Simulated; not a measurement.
## Magnetic starts on LaSi2Ru3

Aim: find out whether LaSi2Ru3 keeps magnetic moments.

Method: PBE with U = 1.8 eV on Ru d, ortho-atomic projectors; plane waves, U on orthogonalised atomic orbitals unless named otherwise, collinear spin, no spin–orbit coupling.

## 1. Starting point

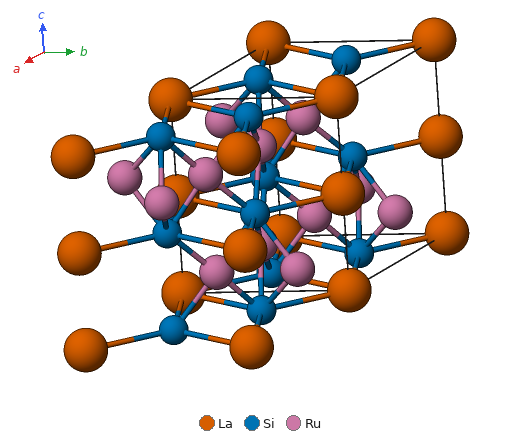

Start, viewed slightly off an axis; lanthanum orange, silicon blue, ruthenium pink. 2×1×1 cells are drawn. Some periodic images of atoms are drawn too.

Structure file:

```cif
data_structure
_symmetry_space_group_name_H-M 'P6_3/m'
_symmetry_Int_Tables_number 176
_cell_length_a 5.6760
_cell_length_b 5.6760
_cell_length_c 7.1200
_cell_angle_alpha 90.000
_cell_angle_beta 90.000
_cell_angle_gamma 120.000
_cell_volume 198.65
loop_
_atom_site_label
_atom_site_type_symbol
_atom_site_symmetry_multiplicity
_atom_site_Wyckoff_symbol
_atom_site_fract_x
_atom_site_fract_y
_atom_site_fract_z
_atom_site_occupancy
La1 La 2 b 0.00000 0.00000 0.00000 1
Si1 Si 4 f 0.33333 0.66667 0.00000 1
Ru1 Ru 6 h 0.48000 0.99000 0.25000 1
```

## 2. Which atoms carry moments

One run in the crystal's own cell, under PBE with U = 1.8 eV on Ru d, ortho-atomic projectors, shows which elements keep a moment. Transition or f elements with 0.3 μB or more enter the spin model; moments induced on other atoms do not.

File input.yaml:

```yaml
crystal:
  lattice:
    - [5.676, 0.0, 0.0]
    - [-2.838, 4.915560192, 0.0]
    - [0.0, 0.0, 7.12]
  atoms:
    - { symbol: La, position: [0.0, 0.0, 0.0] }
    - { symbol: La, position: [0.0, 0.0, 0.5] }
    - { symbol: Si, position: [0.333333333, 0.666666667, 0.0] }
    - { symbol: Si, position: [0.666666667, 0.333333333, 0.5] }
    - { symbol: Si, position: [0.666666667, 0.333333333, 0.0] }
    - { symbol: Si, position: [0.333333333, 0.666666667, 0.5] }
    - { symbol: Ru, position: [0.48, 0.99, 0.25], spin: 1.5 }
    - { symbol: Ru, position: [0.49, 0.48, 0.75], spin: 1.5 }
    - { symbol: Ru, position: [0.01, 0.49, 0.25], spin: 1.5 }
    - { symbol: Ru, position: [0.52, 0.01, 0.75], spin: 1.5 }
    - { symbol: Ru, position: [0.51, 0.52, 0.25], spin: 1.5 }
    - { symbol: Ru, position: [0.99, 0.51, 0.75], spin: 1.5 }
magnetization:
  spin_polarized: true
kpoints:
  mp_grid: { grid: [8, 8, 6] }
hamiltonian:
  xc: pbe
  hubbard:
    sites: [{ species: Ru, l: d, u_eff: 1.8 }]
    projectors: ortho-atomic
scf:
  occupations: { method: fermi_dirac, width: 0.1 }
output:
  eigenvalues: true
```

Run with:

```bash
dft run input.yaml --threads 8 --pin off --max-ram 61440MiB --backend cuda --events-out ev --progress --plain --runs-dir out --max-vram 78GiB
```

Numbers of over 12 decimals in the logs are rounded to 6 here.

Log:

```text
Engine: dft, aarch64-unknown-linux-gnu
Pseudopotentials: kind: paw
Pseudopotential: La, paw, valence charge 11, recommended cutoff 420 eV (normal), La.paw
Pseudopotential: Si, paw, valence charge 4, recommended cutoff 420 eV (normal), Si.paw
Pseudopotential: Ru, paw, valence charge 16, recommended cutoff 420 eV (normal), Ru.paw
Functional definition: PBE
  parameter kappa = 0.804
  parameter beta = 0.066725
  exchange = pbe_x(kappa = kappa, mu = beta*pi^2/3)
  correlation = pbe_c(beta = beta)
[...]
Crystal: 12 atoms, lattice volume = 198.653 Å³
Basis set: ecut = 420 eV, 3899 PW (Γ)
Bands: 86, of which v1, the nominal top of the filled ones, is band 67 counted from 1 (66 counted from 0)
Symmetry: 12 space group operations
Space group: P63/m (ITA 176), of the structure as read, at distance tolerance 5.8e-5 Å
Magnetic group: BNS 176.143 (UNI 1373), of the structure as read, at distance tolerance 5.8e-5 Å
k-points: 48 of 384
Non-local potential: La, projectors of the file, l = 0: 3, l = 1: 2, l = 2: 2, l = 3: 3
Non-local potential: Si, projectors of the file, l = 0: 2, l = 1: 2, l = 2: 2
Non-local potential: Ru, projectors of the file, l = 0: 3, l = 1: 2, l = 2: 2, l = 3: 1
PAW form: soft (Blöchl's): semilocal exchange-correlation on the pseudo side does not see the compensation charge
PAW one-centre angular grid: La, 590 points (default); XC on 64 Gauss nodes
PAW one-centre angular grid: Si, 110 points (default); XC on 64 Gauss nodes
PAW one-centre angular grid: Ru, 590 points (default); XC on 64 Gauss nodes
Initial density: superposition of atomic densities (chi_scale 0.1, normalization cell, long waves kept (reshape's long-wave potential 0.00 eV rms))
Starting moments: Σ|m| = 9 μB on 6 of 12 sites
Initial wavefunctions: pseudopotential atomic-orbital guess
[...]
Functional: x = pbe(κ = 0.804, μ = 0.219515), c = pbe(β = 0.066725)
SCF iter   1: F=—  HF=-50325.558481 eV  |F-HF|=—  |Δ(HF+E_count)|=         —  Δρ=1.01e-1 (↑1.01e-1 ↓8.36e-2)  dr2=1.39e2  dr2_m=5.24e-1  M=5.195 μB ∫|m|=6.865 μB  β_m=0.30  ethr=3.10e-3  ⟨swp⟩=5.0  Hψ=27457  notcnv=0
preconditioner: auto → Kerker (q_TF=auto, 2.555 Å⁻¹)  [metal: Δε(μ)=0.003 eV  Ē_g=6.421 eV  σ=0.100 eV  W_gap=0.01  n_scr=52 (ndim 8)  ℏωp=23.9 eV  f_vac=0.000  D(μ)=12.47/eV (n_scr^D=108)]
spin=Collinear: Kerker preconditioning applied to the charge; magnetization (m = ρ↑ − ρ↓) channel mixes plain (no charge-response kernel on spin).
SCF iter   2: F=—  HF=-50312.680998 eV  |F-HF|=—  |Δ(HF+E_count)|=    1.29e1  Δρ=3.65e-2 (↑3.65e-2 ↓2.15e-2)  dr2=5.07e0  dr2_m=5.83e-1  M=3.833 μB ∫|m|=5.312 μB  β_m=0.30  ethr=3.10e-3  ⟨swp⟩=4.9  Hψ=22304  notcnv=0  defer=1
[...]
SCF 1 converged in 20 iterations: F = -50313.261913 eV  dr2 = 3.28e-11
[...]
Starting moments: Σ|m| = 19.74 μB on 8 of 12 sites
[...]
SCF 2 converged in 21 iterations: F = -50313.261913 eV  dr2 = 1.69e-11
[...]
SCF converged after 20 iterations
[...]
Free energy (F): -50313.261913 eV
Harris-Foulkes:  -50313.261913 eV  (|F-HF|=2.18e-11)
Internal energy: -50312.993057 eV  (E = F + TS)
E sigma→0 (E₀):  -50313.127485 eV
Entropy (-TS):   -0.268856 eV (-22.405 meV/atom)
Fermi energy:    16.167287 eV
--- Per-component energies (eV) ---
  E_band       = -726.028736
  E_kinetic    = 3671.725882
  E_local      = -11833.961492  (includes V_loc(G=0)·N_el)
  E_nonlocal   = 2364.915662
  E_hartree    = 4252.730960
  E_xc         = -1654.763290
  E_vxc        = -1933.416988  (∫ρ·V_xc dr)
  E_hubbard    = 9.659945  (on-site DFT+U / exact-exchange correction)
  E_vhub       = -21.646725  (the Hubbard potential's part of the band-sum identity)
  E_paw        = -33656.427835  (= ΣΔE_a)
  E_vpaw       = -1479.105568  (= ΣTr[D̂ρ^β])
  E_aug_tail   = -0.000993  (compensation charges beyond the density's cutoff)
  E_ewald      = -13466.871894
  E_smearing   = -0.268856  (= −TS)
  E_closure    = 0.000000  (closes the sum)
  Σ components = -50313.261913   (vs F -50313.261913, Δ=0.00e0)
--- Band table (eV; the first three rows and the last of 96) ---
  k-point 0 ↑: bands = ["-55.3966", "-55.3947", "-55.3468", "-55.3468", "-55.3460", "-55.3460", "-25.9772", "-25.9698", "-25.5871", "-25.5871", "-25.5849", "-25.5849", "-25.5671", "-25.5266", "-25.4978", "-25.4978", "-25.4659", "-25.4659", "-25.1493", "-25.1493", "-25.1464", "-25.1464", "-25.0154", "-25.0135", "-15.7613", "-15.6363", "-0.1867", "0.4333", "0.4333", "0.5269", "0.5269", "0.9919", "5.7576", "7.6107", "8. [...]
  k-point 1 ↑: bands = ["-55.3964", "-55.3948", "-55.3468", "-55.3468", "-55.3461", "-55.3461", "-25.9768", "-25.9704", "-25.5870", "-25.5870", "-25.5851", "-25.5851", "-25.5644", "-25.5293", "-25.4956", "-25.4956", "-25.4681", "-25.4681", "-25.1492", "-25.1492", "-25.1466", "-25.1466", "-25.0153", "-25.0136", "-15.7532", "-15.6450", "-0.1158", "0.4393", "0.4393", "0.5205", "0.5205", "0.9029", "5.8541", "7.6888", "7. [...]
  k-point 2 ↑: bands = ["-55.3960", "-55.3950", "-55.3466", "-55.3466", "-55.3462", "-55.3462", "-25.9755", "-25.9718", "-25.5866", "-25.5866", "-25.5855", "-25.5855", "-25.5571", "-25.5368", "-25.4899", "-25.4899", "-25.4739", "-25.4739", "-25.1486", "-25.1486", "-25.1472", "-25.1472", "-25.0149", "-25.0140", "-15.7309", "-15.6684", "0.0828", "0.4560", "0.4560", "0.5029", "0.5029", "0.6686", "6.1375", "7.1779", "7.9 [...]
  k-point 47 ↓: bands = ["-55.3801", "-55.3801", "-55.3607", "-55.3607", "-55.3455", "-55.3455", "-25.8367", "-25.8367", "-25.7076", "-25.7076", "-25.5574", "-25.5574", "-25.5256", "-25.5256", "-25.5035", "-25.5035", "-25.4821", "-25.4821", "-25.1801", "-25.1801", "-25.1172", "-25.1172", "-25.0686", "-25.0686", "-15.6995", "-15.6995", "0.3861", "0.3861", "0.4244", "0.4244", "0.4448", "0.4448", "7.6523", "7.6523", "7. [...]
Occupation matrices written to <dir>
```

It took 6.3 s on 1 × NVIDIA GB200 with 8 threads of Arm Neoverse V2, shared host; peak memory 1.5 GiB.

In the SCF lines HF is the Harris–Foulkes energy and dr2 the Hartree energy of the density residual, in eV; the loop may stop once dr2 is under the threshold and the program's other checks hold. Hψ counts applications of the Hamiltonian.

No atom keeps a moment above 0.05 μB.

The run ends non-magnetic; no element reaches 0.3 μB.

## 3. Parallel+++++ start

The parallel start is run again with a narrower occupation width, which is kinder to small moments.

input.yaml, as its differences from that of step 2:

```diff
@@ -28,3 +28,3 @@
 scf:
-  occupations: { method: fermi_dirac, width: 0.1 }
+  occupations: { method: fermi_dirac, width: 0.08 }
 output:
```

Log:

```text
[...]
Crystal: 12 atoms, lattice volume = 198.653 Å³
Basis set: ecut = 420 eV, 3899 PW (Γ)
Bands: 86, of which v1, the nominal top of the filled ones, is band 67 counted from 1 (66 counted from 0)
[... 1 set-up line left out ...]
[...]
k-points: 48 of 384
[...]
Starting moments: Σ|m| = 9 μB on 6 of 12 sites
[...]
SCF iter   1: F=—  HF=-50325.483601 eV  |F-HF|=—  |Δ(HF+E_count)|=         —  Δρ=1.01e-1 (↑1.01e-1 ↓8.31e-2)  dr2=1.37e2  dr2_m=5.19e-1  M=5.216 μB ∫|m|=6.869 μB  β_m=0.30  ethr=3.10e-3  ⟨swp⟩=5.1  Hψ=27564  notcnv=0
[...]
SCF iter   2: F=—  HF=-50312.635552 eV  |F-HF|=—  |Δ(HF+E_count)|=    1.28e1  Δρ=3.66e-2 (↑3.66e-2 ↓2.15e-2)  dr2=5.18e0  dr2_m=5.83e-1  M=3.847 μB ∫|m|=5.323 μB  β_m=0.30  ethr=3.10e-3  ⟨swp⟩=4.7  Hψ=20535  notcnv=0  defer=3
[...]
SCF iter   8: F=—  HF=-50313.040015 eV  |F-HF|=—  |Δ(HF+E_count)|=   5.91e-2  Δρ=7.70e-3 (↑6.51e-3 ↓7.70e-3)  dr2=8.03e-3  dr2_m=9.15e-2  M=2.076 μB ∫|m|=3.088 μB  β_m=0.30  ethr=1.56e-6  ⟨swp⟩=2.2  Hψ=15214  notcnv=0  defer=125
[...]
SCF iter   9: F=—  HF=-50313.080578 eV  |F-HF|=—  |Δ(HF+E_count)|=   4.06e-2  Δρ=6.62e-3 (↑5.70e-3 ↓6.62e-3)  dr2=5.86e-3  dr2_m=6.84e-2  M=1.933 μB ∫|m|=2.878 μB  β_m=0.40  ethr=1.56e-6  ⟨swp⟩=2.4  Hψ=14206  notcnv=0  defer=130
[...]
SCF iter  21: F=-50313.213633 eV  HF=-50313.213633 eV  |F-HF|=0.00e0  |Δ(HF+E_count)|=  7.71e-10  Δρ=1.39e-7 (↑1.21e-7 ↓1.39e-7)  dr2=3.67e-11  dr2_m=1.54e-11  M=0.000 μB ∫|m|=0.000 μB  ethr=1.00e-12  ⟨swp⟩=1.8  Hψ=23247  notcnv=0
SCF 1 converged in 21 iterations: F = -50313.213633 eV  dr2 = 3.67e-11
[...]
Starting moments: Σ|m| = 19.74 μB on 8 of 12 sites
[...]
SCF 2 converged in 21 iterations: F = -50313.213633 eV  dr2 = 2.70e-10
[...]
SCF converged after 21 iterations
[...]
Free energy (F): -50313.213633 eV
[...]
Internal energy: -50313.042491 eV  (E = F + TS)
E sigma→0 (E₀):  -50313.128062 eV
Entropy (-TS):   -0.171142 eV (-14.262 meV/atom)
Fermi energy:    16.162919 eV
[...]
--- Band table (eV; the first three rows and the last of 96) ---
[...]
Occupation matrices written to <dir>
```

The job ended after 6.4 s (1 × NVIDIA GB200 with 8 threads; peak memory 1.5 GiB; 24 s of CPU time).

No atom keeps a moment above 0.05 μB.

The run ends non-magnetic.

## 4. Compensated +++−−− start

Some crystals lose a parallel moment but keep an opposed one, so this pattern is tried.

input.yaml, as its differences from that of step 3:

```diff
@@ -15,5 +15,5 @@
     - { symbol: Ru, position: [0.01, 0.49, 0.25], spin: 1.5 }
-    - { symbol: Ru, position: [0.52, 0.01, 0.75], spin: 1.5 }
-    - { symbol: Ru, position: [0.51, 0.52, 0.25], spin: 1.5 }
-    - { symbol: Ru, position: [0.99, 0.51, 0.75], spin: 1.5 }
+    - { symbol: Ru, position: [0.52, 0.01, 0.75], spin: -1.5 }
+    - { symbol: Ru, position: [0.51, 0.52, 0.25], spin: -1.5 }
+    - { symbol: Ru, position: [0.99, 0.51, 0.75], spin: -1.5 }
 magnetization:
```

Log:

```text
[...]
Crystal: 12 atoms, lattice volume = 198.653 Å³
Basis set: ecut = 420 eV, 3899 PW (Γ)
Bands: 86, of which v1, the nominal top of the filled ones, is band 67 counted from 1 (66 counted from 0)
Symmetry: 2 space group operations
[...]
k-points: 136 of 384 (time reversal used)
[...]
Starting moments: Σ|m| = 9 μB on 6 of 12 sites
[...]
SCF 2 converged in 31 iterations: F = -50313.213633 eV  dr2 = 4.16e-10
[...]
SCF converged after 27 iterations
[...]
Free energy (F): -50313.213633 eV
[...]
Internal energy: -50313.042491 eV  (E = F + TS)
E sigma→0 (E₀):  -50313.128062 eV
Entropy (-TS):   -0.171142 eV (-14.262 meV/atom)
Fermi energy:    16.162917 eV
[...]
--- Band table (eV; the first three rows and the last of 272) ---
[...]
Occupation matrices written to <dir>
```

Wall time 27 s (1 × NVIDIA GB200 with 8 threads); peak memory 3.6 GiB.

No atom keeps a moment above 0.05 μB.

The run ends non-magnetic.

## 5. Compensated ++−+−− start

Some crystals lose a parallel moment but keep an opposed one, so this pattern is tried.

input.yaml, as its differences from that of step 4:

```diff
@@ -14,4 +14,4 @@
     - { symbol: Ru, position: [0.49, 0.48, 0.75], spin: 1.5 }
-    - { symbol: Ru, position: [0.01, 0.49, 0.25], spin: 1.5 }
-    - { symbol: Ru, position: [0.52, 0.01, 0.75], spin: -1.5 }
+    - { symbol: Ru, position: [0.01, 0.49, 0.25], spin: -1.5 }
+    - { symbol: Ru, position: [0.52, 0.01, 0.75], spin: 1.5 }
     - { symbol: Ru, position: [0.51, 0.52, 0.25], spin: -1.5 }
```

Log:

```text
[...]
Crystal: 12 atoms, lattice volume = 198.653 Å³
Basis set: ecut = 420 eV, 3899 PW (Γ)
Bands: 86, of which v1, the nominal top of the filled ones, is band 67 counted from 1 (66 counted from 0)
[... 1 set-up line left out ...]
[...]
k-points: 136 of 384 (time reversal used)
[...]
Starting moments: Σ|m| = 9 μB on 6 of 12 sites
[...]
SCF 2 converged in 37 iterations: F = -50313.213633 eV  dr2 = 1.04e-10
[...]
SCF converged after 29 iterations
[...]
Free energy (F): -50313.213633 eV
[...]
Internal energy: -50313.042491 eV  (E = F + TS)
E sigma→0 (E₀):  -50313.128062 eV
Entropy (-TS):   -0.171142 eV (-14.262 meV/atom)
Fermi energy:    16.162917 eV
[...]
--- Band table (eV; the first three rows and the last of 272) ---
[...]
Occupation matrices written to <dir>
```

Wall time 30 s (1 × NVIDIA GB200 with 8 threads); peak memory 3.6 GiB.

No atom keeps a moment above 0.05 μB.

The run ends non-magnetic.

## 6. What came out

| Item | Value |
| --- | --- |
| start “parallel ++++++” | non-magnetic |
| start “compensated +++−−−” | non-magnetic |
| start “compensated ++−+−−” | non-magnetic |

In words: LaSi2Ru3 keeps no moment at this level from any start that finished.

[Logs and program files are shortened in this print: banners, set-up blocks, solver, clock and traceback lines can be left out without a mark of their own.]

[Logs are printed without paths, hosts, clocks, repeated set-up lines and the standing remarks that a program may print on its own settings, such as how far it seeks lower states.]

[Hosts, paths, dates, database ids (printed as entryN), source tags and the programs' standing remarks are cut or masked in the printed files.]

[Where a cell is said to come from a database of computed structures, the database is the Materials Project.]
